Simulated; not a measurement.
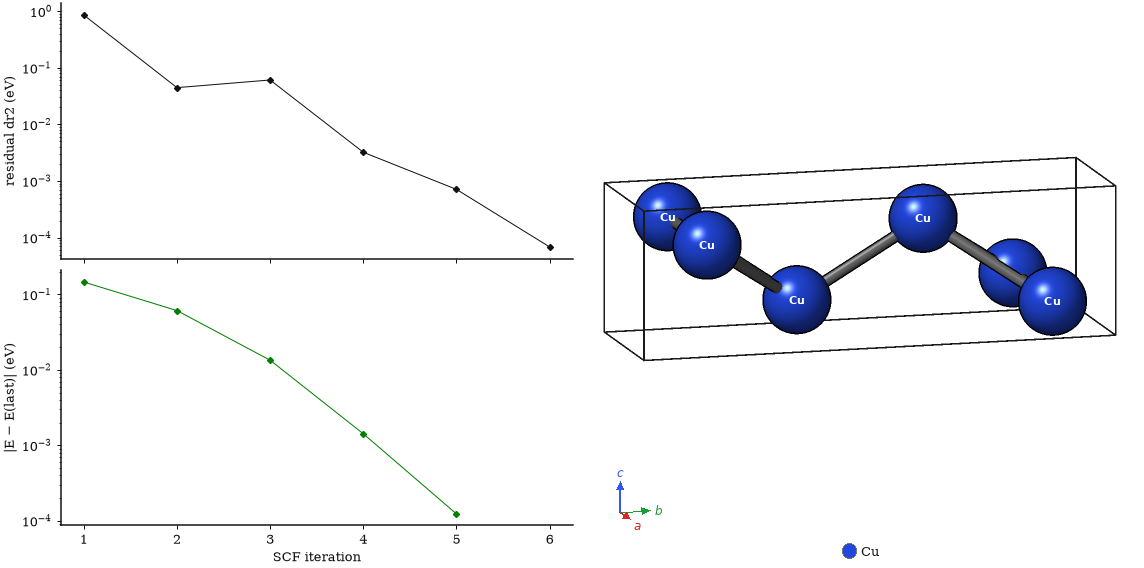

Beside the plot: the structure in its conventional cell.

The plot shows the SCF iterations of a calculation: density residual dr2, distance of the Harris–Foulkes energy from its last value. The starting density is a sum of atomic densities corrected by a trained network.

Program: an electronic-structure code.

```
crystal:
  lattice:
    - [1.2192992027, 3.9775942623, -2.4770877137]
    - [1.2192992027, 3.9775942623, 2.4770877137]
    - [4.877196811, 0.0, 0.0]
  atoms:
    - { symbol: Cu, position: [0.2411618082, 0.4911618082, 0.0669190959] }
    - { symbol: Cu, position: [0.7411618082, 0.9911618082, 0.0669190959] }
    - { symbol: Cu, position: [0.2411618082, 0.4911618082, 0.5669190959] }
    - { symbol: Cu, position: [0.7411618082, 0.9911618082, 0.5669190959] }
    - { symbol: Cu, position: [0.2588381918, 0.0088381918, 0.4330809041] }
    - { symbol: Cu, position: [0.7588381918, 0.5088381918, 0.4330809041] }
    - { symbol: Cu, position: [0.2588381918, 0.0088381918, 0.9330809041] }
    - { symbol: Cu, position: [0.7588381918, 0.5088381918, 0.9330809041] }
basis:
  ecutwfc: 500
kpoints:
  mp_grid: { grid: [14, 14, 14] }
hamiltonian:
  xc: r2scan
scf:
  occupations: { method: gaussian, width: 0.15 }
output:
  forces: true
  stress: true
  eigenvalues: true
  write_density: true
  write_potential: true
  elf: true
  volumetric_format: npy
```

Command:
```bash
dft run input.yaml --threads 2 --pin off --max-ram 5120MiB --backend cpu --events-out ev --progress --plain --runs-dir out
```

### Was self-consistency reached?

It was still iterating, at step 6, when the time limit ended it. The residual is still falling at the last step (down to 7 × 10⁻⁵). From the first spectrum the program read the system as a metal and chose the Kerker preconditioner.

### Read the residual at the first and at the last step drawn.

It starts near 0.9 and ends near 7 × 10⁻⁵ eV.

The r2SCAN single point behind this (8 atoms in its input) was stopped at its time limit after 2.5 min of wall time on 2 threads of Intel Xeon Platinum 8488C (Sapphire Rapids), with a peak memory of 4.5 GiB. The host was shared, so the time is rough. The program was a development build.
